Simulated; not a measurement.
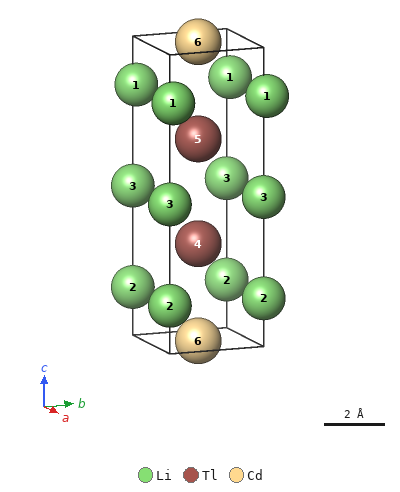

*The structure as given in the input (spheres-only view of the cell of the calculation, seen slightly off an axis; atoms are numbered from 1 in the order of the input). An atom can appear more than once, as a periodic image.*

## Li3Tl2Cd: single-point calculation

- system: Li3Tl2Cd (P1, 6 atoms in the cell)
- method: DFT PBE, scalar-relativistic, plane waves, PAW, no spin polarisation

The structure derives from a Materials Project entry. Figures and captions count atoms from 1; the log counts them from 0 in places.

### Output
```
Engine: dft, aarch64-unknown-linux-gnu
Pseudopotentials: kind: paw
Pseudopotential: Li, paw, valence charge 3, recommended cutoff 420 eV (normal), Li.paw
Pseudopotential: Tl, paw, valence charge 13, recommended cutoff 420 eV (normal), Tl.paw
Pseudopotential: Cd, paw, valence charge 20, recommended cutoff 420 eV (normal), Cd.paw
Functional definition: PBE
  parameter kappa = 0.804
  parameter beta = 0.06672455060314922
  exchange = pbe_x(kappa = kappa, mu = beta*pi^2/3)
  correlation = pbe_c(beta = beta)
Crystal: 6 atoms, lattice volume = 116.791 Å³
Basis set: ecut = 420 eV, 2283 PW (Γ), exchange–correlation on 48×48×144 points (8 copies of the dense FFT grid, shifted against one another)
Bands: 34, of which v1, the nominal top of the filled ones, is band 28 counted from 1 (27 counted from 0)
Symmetry: 1 space group operations
Space group: P1 (ITA 1), of the structure as read, at distance tolerance 4.9e-5 Å
k-points: 204 of 400 (time reversal used)
Non-local potential: Li, projectors of the file, l = 0: 3, l = 1: 2, l = 2: 1
Non-local potential: Tl, projectors of the file, l = 0: 2, l = 1: 2, l = 2: 2, l = 3: 1
Non-local potential: Cd, projectors of the file, l = 0: 3, l = 1: 2, l = 2: 2, l = 3: 1
PAW form: soft (Blöchl's): semilocal exchange-correlation on the pseudo side does not see the compensation charge
PAW one-centre angular grid: Li, 110 points (default); XC on 64 Gauss nodes
PAW one-centre angular grid: Tl, 590 points (default); XC on 64 Gauss nodes
PAW one-centre angular grid: Cd, 590 points (default); XC on 64 Gauss nodes
Initial density: superposition of atomic densities (neutral atoms: chi_scale 0, normalization atom), corrected by the library's trained network
Initial wavefunctions: pseudopotential atomic-orbital guess
Functional: x = pbe(κ = 0.804, μ = 0.2195149727645171), c = pbe(β = 0.06672455060314922)
SCF iter   1: F=—  HF=-31758.217790 eV  |F-HF|=—  |Δ(HF+E_count)|=         —  Δρ=1.14e-3  dr2=3.03e-3  ethr=1.77e-3  ⟨swp⟩=7.5  Hψ=28815  notcnv=0  defer=20
preconditioner: auto → Kerker (q_TF=auto, 2.406 Å⁻¹)  [metal: Δε(μ)=0.045 eV  Ē_g=12.022 eV  σ=0.050 eV  W_gap=0.45  n_scr=26 (ndim 8)  ℏωp=22.0 eV  f_vac=0.000  D(μ)=1.23/eV (n_scr^D=4)]
SCF iter   2: F=—  HF=-31758.218280 eV  |F-HF|=—  |Δ(HF+E_count)|=   4.90e-4  Δρ=7.02e-4  dr2=1.47e-3  ethr=5.50e-6  ⟨swp⟩=2.7  Hψ=12696  notcnv=0  defer=46
SCF iter   3: F=—  HF=-31758.217980 eV  |F-HF|=—  |Δ(HF+E_count)|=   3.00e-4  Δρ=2.27e-4  dr2=1.31e-4  ethr=2.68e-6  ⟨swp⟩=2.7  Hψ=9942  notcnv=0  defer=46
SCF iter   4: F=—  HF=-31758.217942 eV  |F-HF|=—  |Δ(HF+E_count)|=   3.78e-5  Δρ=8.18e-5  dr2=2.43e-5  ethr=2.38e-7  ⟨swp⟩=2.0  Hψ=8878  notcnv=0
automatic band count: iteration 4 solves 33 bands in place of 34: the levels show a gap, and the empty bands left out lie too high to hold charge; the band table lists the bands solved (type scf.n_extra_bands for more)
SCF iter   5: F=—  HF=-31758.217932 eV  |F-HF|=—  |Δ(HF+E_count)|=   1.04e-5  Δρ=4.08e-5  dr2=3.71e-6  ethr=4.41e-8  ⟨swp⟩=2.0  Hψ=8734  notcnv=0
SCF iter   6: F=—  HF=-31758.217931 eV  |F-HF|=—  |Δ(HF+E_count)|=   5.88e-7  Δρ=8.10e-6  dr2=5.05e-7  ethr=6.75e-9  ⟨swp⟩=2.0  Hψ=8909  notcnv=0
SCF iter   7: F=-31758.217931 eV  HF=-31758.217931 eV  |F-HF|=1.67e-8  |Δ(HF+E_count)|=   5.93e-8  Δρ=2.62e-6  dr2=2.13e-8  ethr=1.82e-10  ⟨swp⟩=5.6  Hψ=24127  notcnv=0
SCF 1 converged in 7 iterations: F = -31758.217931 eV  dr2 = 2.13e-8
  greatest PAW one-centre occupation: 1.000 electrons in one spin orbital (limit 2), on the Cd atom at site 5 (counted from 0), in its partial waves of l = 0
SCF converged after 7 iterations
Free energy (F): -31758.217931 eV
Harris-Foulkes:  -31758.217931 eV  (|F-HF|=1.67e-8)
Internal energy: -31758.216290 eV  (E = F + TS)
E sigma→0 (E₀):  -31758.217111 eV
Entropy (-TS):   -0.001641 eV (-0.273 meV/atom)
Fermi energy:    8.740188 eV
--- Per-component energies (eV) ---
  E_band       = -741.116265
  E_kinetic    = 1241.027662
  E_local      = -6359.008598  (includes V_loc(G=0)·N_el)
  E_nonlocal   = 564.917381
  E_hartree    = 2742.845603
  E_xc         = -671.106151
  E_vxc        = -548.923890  (∫ρ·V_xc dr)
  E_paw        = -24475.172543  (= ΣΔE_a)
  E_vpaw       = -1124.828429  (= ΣTr[D̂ρ^β])
  E_aug_tail   = 0.000115  (compensation charges beyond the density's cutoff)
  E_ewald      = -4801.719758
  E_smearing   = -0.001641  (= −TS)
  E_closure    = -0.000000  (closes the sum)
  Σ components = -31758.217931   (vs F -31758.217931, Δ=0.00e0)
--- Forces (eV/Å), atoms counted from 1 ---
  atom   1  Li     0.08450961    -0.28210825     0.12131262
  atom   2  Li    -0.00312921     0.01066123    -0.06213828
  atom   3  Li    -0.00061158     0.00195331     0.00006118
  atom   4  Tl    -0.00118814     0.00402596     0.13917614
  atom   5  Tl    -0.04360714     0.14538991    -0.19125560
  atom   6  Cd    -0.03597372     0.12008090    -0.00715584
  max |Σ_I F_I| component: 3.06e-6 eV/Å
--- Stress (GPa, compression-positive) ---
        2.124345      -0.046511       0.011179
       -0.046511       2.032911      -0.035363
        0.011179      -0.035363       0.333651
  P = ⅓ Tr σ = 1.4970 GPa (14.970 kbar)
--- Band table (eV; the first three rows and the last of 204) ---
  k-point 0: bands = ["-93.9952", "-55.0509", "-55.0292", "-55.0281", "-37.7877", "-37.6432", "-37.6405", "-3.1271", "-3.1097", "-2.9988", "-2.8680", "-2.6515", "-2.6495", "-2.5890", "-2.5872", "-2.5027", "-2.4942", "-0.3539", "-0.1912", "0.1178", "0.2368", "0.2400", "0.3701", "0.7060", "2.9409", "7.4092", "7.5004", "12.8575", "12.9294", "12.9494", "14.3738", "14.3881", "15.2488"]
  k-point 1: bands = ["-93.9952", "-55.0509", "-55.0292", "-55.0281", "-37.7877", "-37.6432", "-37.6405", "-3.1270", "-3.1098", "-2.9938", "-2.8725", "-2.6523", "-2.6503", "-2.5882", "-2.5864", "-2.5027", "-2.4942", "-0.2947", "-0.1912", "0.0465", "0.2367", "0.2399", "0.3701", "0.6576", "3.1513", "6.2656", "8.8997", "12.0803", "13.0347", "13.0502", "13.9546", "13.9709", "15.8191"]
  k-point 2: bands = ["-93.9952", "-55.0509", "-55.0292", "-55.0280", "-37.7877", "-37.6432", "-37.6405", "-3.1270", "-3.1098", "-2.9883", "-2.8774", "-2.6530", "-2.6510", "-2.5874", "-2.5856", "-2.5027", "-2.4942", "-0.1912", "-0.1662", "-0.0984", "0.2366", "0.2398", "0.3701", "0.6188", "3.3959", "5.7204", "10.1613", "10.8863", "13.2386", "13.2483", "13.5682", "13.5910", "16.4810"]
  k-point 203: bands = ["-93.9947", "-55.0504", "-55.0349", "-55.0336", "-37.7837", "-37.6391", "-37.6365", "-3.0221", "-3.0110", "-2.9045", "-2.9038", "-2.7977", "-2.7968", "-2.6755", "-2.4771", "-2.2465", "-2.2396", "-0.1501", "0.0065", "0.0077", "0.2635", "0.5920", "4.7360", "5.4866", "7.4035", "7.4077", "7.7386", "7.7452", "9.5047", "10.0963", "10.2271", "10.2486", "12.2970"]
--- Bader charges: 6 sites ---
  site symbol  charge [e]  shift [e]
     0     Li      0.8332     0.0008
     1     Li      0.8336     0.0008
     2     Li      0.8400     0.0007
     3     Tl     -0.8511     0.0008
     4     Tl     -0.8621     0.0008
     5     Cd     -0.7936     0.0007
  estimated error of the sums over rays = 3.8e-4 e
```

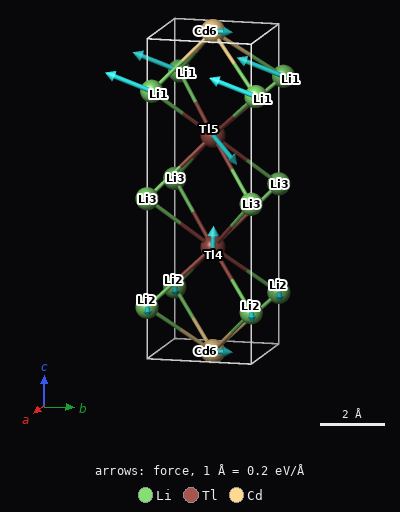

*Forces on the atoms as teal arrows (ball-and-stick view of the cell of the calculation, seen slightly off an axis; atoms are numbered from 1 in the order of the input); the smallest are left out.*

The largest act on Li1 (0.32 eV/Å); Tl5 (0.24 eV/Å); Tl4 (0.14 eV/Å); Cd6 (0.13 eV/Å). The geometry is not a stationary point of this energy.

This output came from the following input.

### The input
```yaml
crystal:
  lattice:
    - [3.37884645, 0.0, 0.0]
    - [0.0, 3.37884645, 0.0]
    - [0.0, 0.0, 10.22991473]
  atoms:
    - { symbol: Li, position: [-0.0119811297, 0.0417954344, 0.836106365] }
    - { symbol: Li, position: [0.0, 0.0, 0.1609319] }
    - { symbol: Li, position: [0.0, 0.0, 0.5] }
    - { symbol: Tl, position: [0.5, 0.5, 0.32482468] }
    - { symbol: Tl, position: [0.5, 0.5, 0.67517532] }
    - { symbol: Cd, position: [0.5, 0.5, 0.0] }
basis:
  ecutwfc: 420
  fft_grid_basis: typed
kpoints:
  mp_grid: { grid: [10, 10, 4] }
hamiltonian:
  xc: pbe
  pseudopotentials: { kind: paw }
scf:
  occupations: { method: gaussian, width: 0.05 }
output:
  forces: true
  stress: true
  eigenvalues: true
  bader: true
  write_density: true
  volumetric_format: npy
```

Launched with:
```bash
dft run input.yaml --threads 2 --pin off --max-ram 4096MiB --backend cpu --events-out ev --progress --plain --runs-dir out
```

### Summary

```tsv
quantity	value
outcome	converged
space group (tolerance 0.01 Å)	P1 (1)
electrons treated	55
free energy	−31758.2179 eV
Fermi energy	8.740 eV
gap on the k-point mesh	none (metallic)
pressure	1.50 GPa
largest force (length of the vector)	0.319 eV/Å
hardware	2 threads of Arm Neoverse N1, 98 GiB of memory available, shared host
wall time	80 s (CPU time 2.6 min)
peak memory	0.77 GiB
```

### Notes

Spin–orbit coupling is left out, which matters for Tl.
